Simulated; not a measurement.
## Single-point calculation of Yb4Y2C3N6O6 (part 1 of 3)

- system: Yb4Y2C3N6O6 (21 atoms in the cell)
- method: DFT PBEsol+U, scalar-relativistic, plane waves, PAW, Ueff = 6 eV on Yb f, spin-polarised

The structure derives from a Materials Project entry. It belongs to a series of runs on one base structure; here: search for the state of the open shells. Figures and captions count atoms from 1; the log counts them from 0 in places.

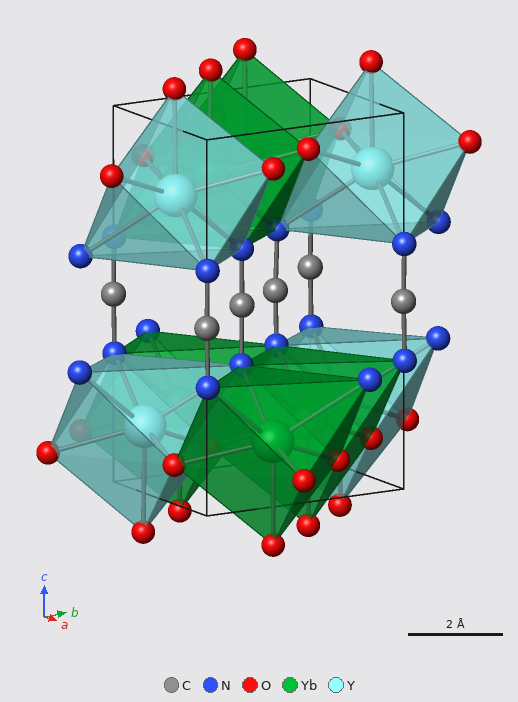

The structure (polyhedral view of the cell of the calculation, seen slightly off an axis; polyhedra are completed across the faces of the cell). An atom can appear more than once, as a periodic image.

**Input file**
```yaml
crystal:
  lattice:
    - [5.4630271082, -3.1540801716, 0.0]
    - [0.0, 6.3081603431, 0.0]
    - [0.0, 0.0, 8.0702278387]
  atoms:
    - { symbol: C, position: [0.3357117868, 0.66382482, 0.4916495758] }
    - { symbol: C, position: [0.0001950393, 0.0001245301, 0.4988840252] }
    - { symbol: C, position: [0.6672923934, 0.3365424424, 0.5061357284] }
    - { symbol: "N", position: [0.6707406235, 0.3341998687, 0.6564855455] }
    - { symbol: "N", position: [0.3346461463, 0.6741948805, 0.6537708697] }
    - { symbol: "N", position: [0.0029059085, 0.0023227296, 0.6516049468] }
    - { symbol: "N", position: [0.3379710689, 0.6684414295, 0.3449116959] }
    - { symbol: "N", position: [0.0046412019, 0.003503316, 0.3410156317] }
    - { symbol: "N", position: [0.6708707348, 0.3316052321, 0.3468160612] }
    - { symbol: O, position: [0.0045839788, 0.3350811596, 0.8992187582] }
    - { symbol: O, position: [0.6739684762, 0.6710717714, 0.8976939655] }
    - { symbol: O, position: [0.3285954367, 0.9954802567, 0.8965604355] }
    - { symbol: O, position: [0.3346281928, 0.3353469333, 0.1002726983] }
    - { symbol: O, position: [-0.0001342036, 0.6678855815, 0.1007196228] }
    - { symbol: O, position: [0.6607268042, 0.9961136947, 0.1047103902] }
    - { symbol: Yb, position: [0.3304401462, 0.3318737801, 0.8215728768], spin: -1.0 }
    - { symbol: Yb, position: [0.0095625507, 0.6655277673, 0.8213725188], spin: 1.0 }
    - { symbol: "Y", position: [0.6649864939, 1.0013947183, 0.8219356407] }
    - { symbol: Yb, position: [0.0036659127, 0.3346047237, 0.1744028736], spin: 1.0 }
    - { symbol: Yb, position: [0.6694092447, 0.6672294763, 0.1778468007], spin: 1.0 }
    - { symbol: "Y", position: [0.3333289054, 1.000769897, 0.1780269814] }
basis:
  ecutwfc: 420
kpoints:
  mp_grid: { grid: [1, 1, 1], shift: [0.0, 0.0, 0.0] }
hamiltonian:
  xc: pbesol
  hubbard: { sites: [{ species: Yb, l: f, u_eff: 6.0 }] }
scf:
  occupations: { method: gaussian, width: 0.02 }
output:
  forces: true
  stress: true
  eigenvalues: true
  populations: true
  hubbard: { sites: [{ species: Yb, l: f }] }
magnetization:
  spin_polarized: true
```

Command:
```bash
dft run input.yaml --threads 8 --pin off --max-ram 14336MiB --backend cpu --events-out ev --progress --plain --runs-dir out
```

**Log**
```
Warning: where an SCF of this run starts from atoms to list the orders of its open shells, Yb (site 15, from 0) starts with -0.44 μB on its 4f shell and -0.44 μB on its 5d shell, in the place of the -1.00 μB that the deck gives it: its open shells can hold no more by Hund's first rule. To start from spheres of the given moment, type scf.initial_density.shell_occupations: []
Warning: where an SCF of this run starts from atoms to list the orders of its open shells, Yb (sites 16, 18, 19, from 0) starts with 0.44 μB on its 4f shell and 0.44 μB on its 5d shell, in the place of the 1.00 μB that the deck gives it: its open shells can hold no more by Hund's first rule. To start from spheres of the given moment, type scf.initial_density.shell_occupations: []
C: projections on atomic orbitals take those of the free atom [He] 2s2 2p2, of charge +0.00 (hamiltonian.pseudopotentials.projection_atoms); the dataset's partial waves leave at most 3.7e-9 of an orbital's norm unspanned inside its sphere
N: projections on atomic orbitals take those of the free atom [He] 2s2 2p3, of charge +0.00 (hamiltonian.pseudopotentials.projection_atoms); the dataset's partial waves leave at most 9.3e-9 of an orbital's norm unspanned inside its sphere
O: projections on atomic orbitals take those of the free atom [He] 2s2 2p4, of charge +0.00 (hamiltonian.pseudopotentials.projection_atoms); the dataset's partial waves leave at most 1.9e-8 of an orbital's norm unspanned inside its sphere
Yb: projections on atomic orbitals take those of the free atom [Kr 4d10] 4f14 5s2 5p6 5d0 6s2, of charge +0.00 (hamiltonian.pseudopotentials.projection_atoms); the dataset's partial waves leave at most 1.5e-4 of an orbital's norm unspanned inside its sphere
Y: projections on atomic orbitals take those of the free atom [Ar 3d10] 4s2 4p6 4d1 5s2, of charge +0.00 (hamiltonian.pseudopotentials.projection_atoms); the dataset's partial waves leave at most 3.7e-6 of an orbital's norm unspanned inside its sphere
Engine: dft, x86_64-unknown-linux-gnu
Pseudopotentials: kind: paw
Pseudopotential: C, paw, valence charge 4, recommended cutoff 420 eV (normal), C.paw
Pseudopotential: N, paw, valence charge 5, recommended cutoff 420 eV (normal), N.paw
Pseudopotential: O, paw, valence charge 6, recommended cutoff 420 eV (normal), O.paw
Pseudopotential: Yb, paw, valence charge 24, recommended cutoff 420 eV (normal), Yb.paw
Pseudopotential: Y, paw, valence charge 11, recommended cutoff 420 eV (normal), Y.paw
Functional definition: PBEsol
  exchange = pbesol_x
  correlation = pbesol_c
Crystal: 21 atoms, lattice volume = 278.113 Å³
Basis set: ecut = 420 eV, 5427 PW (Γ), exchange–correlation on 90×90×108 points (8 copies of the dense FFT grid, shifted against one another)
Bands: 121, of which v1, the nominal top of the filled ones, is band 98 counted from 1 (97 counted from 0)
Symmetry: 1 space group operations
Space group: P1 (ITA 1), of the structure as read, at distance tolerance 6.5e-5 Å
Magnetic group: BNS 1.1 (UNI 1), of the structure as read, at distance tolerance 6.5e-5 Å
k-points: 1
Non-local potential: C, projectors of the file, l = 0: 2, l = 1: 2, l = 2: 1
Non-local potential: N, projectors of the file, l = 0: 2, l = 1: 2, l = 2: 1
Non-local potential: O, projectors of the file, l = 0: 2, l = 1: 2, l = 2: 1
Non-local potential: Yb, projectors of the file, l = 0: 3, l = 1: 2, l = 2: 2, l = 3: 3
Non-local potential: Y, projectors of the file, l = 0: 3, l = 1: 2, l = 2: 2, l = 3: 1
PAW form: soft (Blöchl's): semilocal exchange-correlation on the pseudo side does not see the compensation charge
PAW frozen core: C, regenerated for the run's functional, and the local potential with it (the file was generated under x = pbe(κ = 0.804, μ = 0.2195149727645171), c = pbe(β = 0.06672455060314922))
PAW frozen core: N, regenerated for the run's functional, and the local potential with it (the file was generated under x = pbe(κ = 0.804, μ = 0.2195149727645171), c = pbe(β = 0.06672455060314922))
PAW frozen core: O, regenerated for the run's functional, and the local potential with it (the file was generated under x = pbe(κ = 0.804, μ = 0.2195149727645171), c = pbe(β = 0.06672455060314922))
PAW frozen core: Yb, regenerated for the run's functional, and the local potential with it (the file was generated under x = pbe(κ = 0.804, μ = 0.2195149727645171), c = pbe(β = 0.06672455060314922))
PAW frozen core: Y, regenerated for the run's functional, and the local potential with it (the file was generated under x = pbe(κ = 0.804, μ = 0.2195149727645171), c = pbe(β = 0.06672455060314922))
PAW one-centre angular grid: C, 110 points (default); XC on 64 Gauss nodes
PAW one-centre angular grid: N, 110 points (default); XC on 64 Gauss nodes
PAW one-centre angular grid: O, 110 points (default); XC on 64 Gauss nodes
PAW one-centre angular grid: Yb, 590 points (default); XC on 64 Gauss nodes
PAW one-centre angular grid: Y, 590 points (default); XC on 64 Gauss nodes
Initial density: superposition of atomic densities (chi_scale 0.1, normalization cell, long waves kept (reshape's long-wave potential 0.33 eV rms))
Starting moments: Σ|m| = 4 μB on 4 of 21 sites
Initial wavefunctions: pseudopotential atomic-orbital guess
Functional: x = pbesol(κ = 0.804, μ = 0.12345679012345678), c = pbesol(β = 0.046)
SCF iter   1: F=—  HF=-68702.447134 eV  |F-HF|=—  |Δ(HF+E_count)|=         —  Δρ=6.52e-2 (↑6.06e-2 ↓6.52e-2)  dr2=5.51e1  dr2_m=5.77e-1  M=2.172 μB ∫|m|=3.433 μB  β_m=0.30  ethr=3.10e-3  ⟨swp⟩=6.0  Hψ=1008  notcnv=0  defer=7
Mixer restart at iter 1: flushing history
preconditioner: auto → Kerker (q_TF=auto, 2.574 Å⁻¹)  [metal: Δε(μ)=0.009 eV  Ē_g=13.280 eV  σ=0.020 eV  W_gap=0.25  n_scr=84 (ndim 8)  ℏωp=30.2 eV  f_vac=0.009  D(μ)=65.53/eV (n_scr^D=1312)]
spin=Collinear: Kerker preconditioning applied to the charge; magnetization (m = ρ↑ − ρ↓) channel mixes plain (no charge-response kernel on spin).
SCF iter   2: F=—  HF=-68696.655310 eV  |F-HF|=—  |Δ(HF+E_count)|=    5.79e0  Δρ=3.78e-2 (↑3.76e-2 ↓3.78e-2)  dr2=2.41e1  dr2_m=3.51e-1  M=2.144 μB ∫|m|=3.599 μB  β_m=0.48  ethr=3.10e-3  ⟨swp⟩=3.5  Hψ=473  notcnv=0  defer=32
preconditioner: auto → Resta (q_TF=auto, 2.574 Å⁻¹)  ε∞=6.1  [insulator: Δε(μ)=0.030 eV  Ē_g=13.400 eV  σ=0.020 eV  W_gap=0.70  n_scr=84 (ndim 8)  ℏωp=30.2 eV  f_vac=0.007  D(μ)=42.45/eV (n_scr^D=708)  ε∞_Penn≈6.1]
spin=Collinear: Resta preconditioning applied to the charge; magnetization (m = ρ↑ − ρ↓) channel mixes plain (no charge-response kernel on spin).
SCF iter   3: F=—  HF=-68693.276266 eV  |F-HF|=—  |Δ(HF+E_count)|=    3.38e0  Δρ=3.13e-2 (↑2.19e-2 ↓3.13e-2)  dr2=9.43e0  dr2_m=4.13e-1  M=2.000 μB ∫|m|=3.893 μB  β_m=0.52  ethr=3.10e-3  ⟨swp⟩=3.5  Hψ=481  notcnv=0  defer=34
SCF iter   4: F=—  HF=-68693.555496 eV  |F-HF|=—  |Δ(HF+E_count)|=   2.79e-1  Δρ=1.06e-2 (↑1.06e-2 ↓1.06e-2)  dr2=1.19e0  dr2_m=1.08e-1  M=2.000 μB ∫|m|=4.012 μB  β_m=0.55  ethr=3.10e-3  ⟨swp⟩=5.0  Hψ=600  notcnv=0  defer=36
SCF iter   5: F=—  HF=-68693.767974 eV  |F-HF|=—  |Δ(HF+E_count)|=   2.12e-1  Δρ=8.89e-3 (↑5.10e-3 ↓8.89e-3)  dr2=3.13e-1  dr2_m=6.15e-2  M=2.000 μB ∫|m|=4.106 μB  β_m=0.70  ethr=6.05e-4  ⟨swp⟩=4.0  Hψ=493  notcnv=0  defer=38
SCF iter   6: F=—  HF=-68694.117049 eV  |F-HF|=—  |Δ(HF+E_count)|=   3.49e-1  Δρ=3.71e-3 (↑3.65e-3 ↓3.71e-3)  dr2=9.75e-2  dr2_m=8.01e-3  M=2.000 μB ∫|m|=4.085 μB  β_m=0.73  ethr=1.60e-4  ⟨swp⟩=4.0  Hψ=459  notcnv=0  defer=38
SCF iter   7: F=—  HF=-68694.170317 eV  |F-HF|=—  |Δ(HF+E_count)|=   5.33e-2  Δρ=1.89e-3 (↑1.40e-3 ↓1.89e-3)  dr2=1.94e-2  dr2_m=1.94e-3  M=2.000 μB ∫|m|=4.065 μB  β_m=0.74  ethr=4.97e-5  ⟨swp⟩=5.0  Hψ=626  notcnv=0  defer=36
Mixer restart at iter 7: flushing history
SCF iter   8: F=—  HF=-68684.989990 eV  |F-HF|=—  |Δ(HF+E_count)|=         —  Δρ=4.21e-3 (↑1.13e-3 ↓4.21e-3)  dr2=1.67e-2  dr2_m=1.24e-2  M=2.000 μB ∫|m|=4.051 μB  β_m=1.00  ethr=9.88e-6  ⟨swp⟩=4.0  Hψ=655  notcnv=0  defer=36
Mixer restart at iter 8: flushing history
SCF iter   9: F=—  HF=-68694.239955 eV  |F-HF|=—  |Δ(HF+E_count)|=    9.25e0  Δρ=1.47e-3 (↑1.29e-3 ↓1.47e-3)  dr2=1.49e-2  dr2_m=2.48e-4  M=2.000 μB ∫|m|=4.058 μB  β_m=0.74  ethr=2.55e-5  ⟨swp⟩=6.0  Hψ=663  notcnv=0  defer=36
SCF iter  10: F=—  HF=-68694.253061 eV  |F-HF|=—  |Δ(HF+E_count)|=   1.31e-2  Δρ=1.75e-3 (↑1.75e-3 ↓1.64e-3)  dr2=2.31e-2  dr2_m=1.70e-4  M=2.000 μB ∫|m|=4.060 μB  β_m=0.42  ethr=7.59e-6  ⟨swp⟩=4.5  Hψ=717  notcnv=0  defer=36
SCF iter  11: F=—  HF=-68694.223101 eV  |F-HF|=—  |Δ(HF+E_count)|=   3.00e-2  Δρ=4.42e-4 (↑4.42e-4 ↓3.17e-4)  dr2=1.08e-3  dr2_m=3.95e-5  M=2.000 μB ∫|m|=4.059 μB  β_m=0.77  ethr=7.59e-6  ⟨swp⟩=4.0  Hψ=622  notcnv=0  defer=36
SCF iter  12: F=—  HF=-68694.222714 eV  |F-HF|=—  |Δ(HF+E_count)|=   3.87e-4  Δρ=2.12e-4 (↑1.75e-4 ↓2.12e-4)  dr2=2.71e-4  dr2_m=1.19e-5  M=2.000 μB ∫|m|=4.060 μB  β_m=0.88  ethr=5.53e-7  ⟨swp⟩=3.0  Hψ=598  notcnv=0  defer=36
SCF iter  13: F=—  HF=-68694.223131 eV  |F-HF|=—  |Δ(HF+E_count)|=   4.17e-4  Δρ=1.36e-4 (↑8.81e-5 ↓1.36e-4)  dr2=7.37e-5  dr2_m=7.68e-6  M=2.000 μB ∫|m|=4.060 μB  β_m=0.94  ethr=1.38e-7  ⟨swp⟩=2.0  Hψ=441  notcnv=0  defer=36
SCF iter  14: F=—  HF=-68694.223941 eV  |F-HF|=—  |Δ(HF+E_count)|=   8.10e-4  Δρ=9.57e-5 (↑6.73e-5 ↓9.57e-5)  dr2=4.12e-5  dr2_m=3.49e-6  M=2.000 μB ∫|m|=4.059 μB  β_m=0.97  ethr=3.76e-8  ⟨swp⟩=3.0  Hψ=560  notcnv=0  defer=36
SCF iter  15: F=—  HF=-68694.224783 eV  |F-HF|=—  |Δ(HF+E_count)|=   8.43e-4  Δρ=1.23e-4 (↑9.39e-5 ↓1.23e-4)  dr2=8.92e-5  dr2_m=2.36e-6  M=2.000 μB ∫|m|=4.059 μB  β_m=0.51  ethr=2.10e-8  ⟨swp⟩=3.5  Hψ=617  notcnv=0  defer=36
SCF iter  16: F=—  HF=-68694.225304 eV  |F-HF|=—  |Δ(HF+E_count)|=   5.20e-4  Δρ=7.51e-5 (↑4.30e-5 ↓7.51e-5)  dr2=1.64e-5  dr2_m=3.18e-6  M=2.000 μB ∫|m|=4.059 μB  β_m=0.97  ethr=2.10e-8  ⟨swp⟩=3.0  Hψ=560  notcnv=0  defer=36
SCF iter  17: F=—  HF=-68694.225505 eV  |F-HF|=—  |Δ(HF+E_count)|=   2.01e-4  Δρ=5.61e-5 (↑3.39e-5 ↓5.61e-5)  dr2=9.44e-6  dr2_m=1.67e-6  M=2.000 μB ∫|m|=4.059 μB  β_m=0.98  ethr=8.36e-9  ⟨swp⟩=2.5  Hψ=438  notcnv=0  defer=36
SCF iter  18: F=—  HF=-68694.228520 eV  |F-HF|=—  |Δ(HF+E_count)|=         —  Δρ=2.03e-4 (↑8.46e-5 ↓2.03e-4)  dr2=2.38e-5  dr2_m=3.00e-5  M=2.000 μB ∫|m|=4.059 μB  β_m=1.00  ethr=4.82e-9  ⟨swp⟩=3.0  Hψ=447  notcnv=0  defer=36
Mixer restart at iter 18: flushing history
SCF iter  19: F=—  HF=-68693.133343 eV  |F-HF|=—  |Δ(HF+E_count)|=         —  Δρ=1.10e-2 (↑5.20e-4 ↓1.10e-2)  dr2=4.94e-2  dr2_m=7.67e-2  M=2.000 μB ∫|m|=4.047 μB  β_m=1.00  ethr=2.55e-5  ⟨swp⟩=3.0  Hψ=352  notcnv=0  defer=36
Mixer restart at iter 19: flushing history
SCF iter  20: F=—  HF=-68694.127822 eV  |F-HF|=—  |Δ(HF+E_count)|=   9.94e-1  Δρ=7.61e-4 (↑5.32e-4 ↓7.61e-4)  dr2=2.41e-3  dr2_m=2.97e-4  M=2.000 μB ∫|m|=4.059 μB  β_m=0.98  ethr=2.55e-5  ⟨swp⟩=4.0  Hψ=625  notcnv=0  defer=36
SCF iter  21: F=—  HF=-68694.132166 eV  |F-HF|=—  |Δ(HF+E_count)|=   4.34e-3  Δρ=7.18e-4 (↑7.18e-4 ↓6.95e-4)  dr2=4.14e-3  dr2_m=1.96e-5  M=2.000 μB ∫|m|=4.057 μB  β_m=0.98  ethr=1.23e-6  ⟨swp⟩=4.0  Hψ=658  notcnv=0  defer=36
SCF iter  22: F=—  HF=-68694.127974 eV  |F-HF|=—  |Δ(HF+E_count)|=   4.19e-3  Δρ=1.24e-4 (↑1.08e-4 ↓1.24e-4)  dr2=1.12e-4  dr2_m=4.45e-6  M=2.000 μB ∫|m|=4.060 μB  β_m=0.95  ethr=1.23e-6  ⟨swp⟩=3.0  Hψ=575  notcnv=0  defer=36
SCF iter  23: F=—  HF=-68694.128125 eV  |F-HF|=—  |Δ(HF+E_count)|=         —  Δρ=1.21e-4 (↑1.16e-4 ↓1.21e-4)  dr2=1.20e-4  dr2_m=1.84e-6  M=2.000 μB ∫|m|=4.060 μB  ethr=5.72e-8  ⟨swp⟩=3.0  Hψ=509  notcnv=0  defer=36
Mixer restart at iter 23: flushing history
SCF iter  24: F=—  HF=-68694.225774 eV  |F-HF|=—  |Δ(HF+E_count)|=         —  Δρ=4.67e-5 (↑2.66e-5 ↓4.67e-5)  dr2=5.27e-6  dr2_m=1.25e-6  M=2.000 μB ∫|m|=4.059 μB  β_m=0.95  ethr=4.82e-9  ⟨swp⟩=6.0  Hψ=859  notcnv=0  defer=36
SCF iter  25: F=—  HF=-68694.225968 eV  |F-HF|=—  |Δ(HF+E_count)|=   1.94e-4  Δρ=4.84e-5 (↑3.11e-5 ↓4.84e-5)  dr2=7.33e-6  dr2_m=1.17e-6  M=2.000 μB ∫|m|=4.059 μB  β_m=0.98  ethr=2.69e-9  ⟨swp⟩=2.5  Hψ=484  notcnv=0  defer=36
SCF iter  26: F=—  HF=-68694.228761 eV  |F-HF|=—  |Δ(HF+E_count)|=         —  Δρ=1.96e-4 (↑8.56e-5 ↓1.96e-4)  dr2=2.65e-5  dr2_m=2.78e-5  M=2.000 μB ∫|m|=4.059 μB  β_m=1.00  ethr=2.69e-9  ⟨swp⟩=3.0  Hψ=540  notcnv=0  defer=36
Mixer restart at iter 26: flushing history
SCF iter  27: F=—  HF=-68697.923183 eV  |F-HF|=—  |Δ(HF+E_count)|=         —  Δρ=1.08e-2 (↑9.22e-5 ↓1.08e-2)  dr2=4.67e-2  dr2_m=7.36e-2  M=2.000 μB ∫|m|=4.054 μB  β_m=1.00  ethr=2.55e-5  ⟨swp⟩=2.0  Hψ=308  notcnv=0  defer=36
Mixer restart at iter 27: flushing history
SCF iter  28: F=—  HF=-68694.133187 eV  |F-HF|=—  |Δ(HF+E_count)|=    3.79e0  Δρ=7.08e-4 (↑3.74e-4 ↓7.08e-4)  dr2=1.67e-3  dr2_m=2.09e-4  M=2.000 μB ∫|m|=4.059 μB  β_m=0.98  ethr=2.55e-5  ⟨swp⟩=4.0  Hψ=603  notcnv=0  defer=36
SCF iter  29: F=—  HF=-68694.135768 eV  |F-HF|=—  |Δ(HF+E_count)|=   2.58e-3  Δρ=4.92e-4 (↑4.56e-4 ↓4.92e-4)  dr2=1.73e-3  dr2_m=4.67e-6  M=2.000 μB ∫|m|=4.059 μB  β_m=0.98  ethr=8.50e-7  ⟨swp⟩=3.5  Hψ=611  notcnv=0  defer=36
SCF iter  30: F=—  HF=-68694.133449 eV  |F-HF|=—  |Δ(HF+E_count)|=         —  Δρ=1.37e-4 (↑8.68e-5 ↓1.37e-4)  dr2=1.20e-4  dr2_m=3.78e-6  M=2.000 μB ∫|m|=4.059 μB  ethr=8.50e-7  ⟨swp⟩=3.5  Hψ=534  notcnv=0  defer=36
Mixer restart at iter 30: flushing history
SCF iter  31: F=—  HF=-68694.226152 eV  |F-HF|=—  |Δ(HF+E_count)|=         —  Δρ=5.01e-5 (↑3.47e-5 ↓5.01e-5)  dr2=9.68e-6  dr2_m=1.10e-6  M=2.000 μB ∫|m|=4.059 μB  β_m=0.98  ethr=2.69e-9  ⟨swp⟩=3.0  Hψ=604  notcnv=0  defer=36
SCF iter  32: F=—  HF=-68694.226342 eV  |F-HF|=—  |Δ(HF+E_count)|=   1.90e-4  Δρ=5.84e-5 (↑4.58e-5 ↓5.84e-5)  dr2=1.80e-5  dr2_m=1.05e-6  M=2.000 μB ∫|m|=4.059 μB  β_m=0.99  ethr=2.69e-9  ⟨swp⟩=3.0  Hψ=619  notcnv=0  defer=36
SCF iter  33: F=—  HF=-68694.226526 eV  |F-HF|=—  |Δ(HF+E_count)|=   1.84e-4  Δρ=7.05e-5 (↑5.81e-5 ↓7.05e-5)  dr2=3.06e-5  dr2_m=1.04e-6  M=2.000 μB ∫|m|=4.059 μB  β_m=0.10  ethr=2.69e-9  ⟨swp⟩=3.0  Hψ=593  notcnv=0  defer=36
SCF iter  34: F=—  HF=-68694.226597 eV  |F-HF|=—  |Δ(HF+E_count)|=   7.12e-5  Δρ=3.72e-5 (↑1.62e-5 ↓3.72e-5)  dr2=1.01e-6  dr2_m=9.62e-7  M=2.000 μB ∫|m|=4.059 μB  β_m=0.02  ethr=2.69e-9  ⟨swp⟩=3.0  Hψ=593  notcnv=0  defer=36
SCF iter  35: F=—  HF=-68694.226744 eV  |F-HF|=—  |Δ(HF+E_count)|=   1.47e-4  Δρ=3.60e-5 (↑1.48e-5 ↓3.60e-5)  dr2=6.19e-7  dr2_m=9.39e-7  M=2.000 μB ∫|m|=4.059 μB  β_m=0.04  ethr=5.17e-10  ⟨swp⟩=2.5  Hψ=473  notcnv=0  defer=36
SCF iter  36: F=—  HF=-68694.227045 eV  |F-HF|=—  |Δ(HF+E_count)|=   3.01e-4  Δρ=3.52e-5 (↑1.49e-5 ↓3.52e-5)  dr2=7.28e-7  dr2_m=8.87e-7  M=2.000 μB ∫|m|=4.059 μB  β_m=0.07  ethr=3.16e-10  ⟨swp⟩=3.0  Hψ=554  notcnv=0  defer=36
SCF iter  37: F=—  HF=-68694.227840 eV  |F-HF|=—  |Δ(HF+E_count)|=   7.95e-4  Δρ=4.40e-5 (↑3.33e-5 ↓4.40e-5)  dr2=9.53e-6  dr2_m=9.04e-7  M=2.000 μB ∫|m|=4.059 μB  β_m=0.18  ethr=3.16e-10  ⟨swp⟩=4.0  Hψ=692  notcnv=0  defer=36
SCF iter  38: F=—  HF=-68694.229618 eV  |F-HF|=—  |Δ(HF+E_count)|=   1.78e-3  Δρ=4.26e-5 (↑2.57e-5 ↓4.26e-5)  dr2=3.34e-6  dr2_m=1.01e-6  M=2.000 μB ∫|m|=4.059 μB  β_m=0.40  ethr=3.16e-10  ⟨swp⟩=4.5  Hψ=791  notcnv=0  defer=36
SCF iter  39: F=—  HF=-68694.229393 eV  |F-HF|=—  |Δ(HF+E_count)|=   2.24e-4  Δρ=2.61e-4 (↑9.17e-5 ↓2.61e-4)  dr2=7.67e-5  dr2_m=4.90e-5  M=2.000 μB ∫|m|=4.060 μB  β_m=0.41  ethr=3.16e-10  ⟨swp⟩=5.0  Hψ=937  notcnv=0  defer=36  recentre
```

The PBEsol+U single point behind this (21 atoms in its input) needed 12 s (wall time) on 8 threads of AMD EPYC 9R45 (Zen 5), with a peak memory of 0.81 GiB. The host was shared, so the time is rough. The program was a development build.
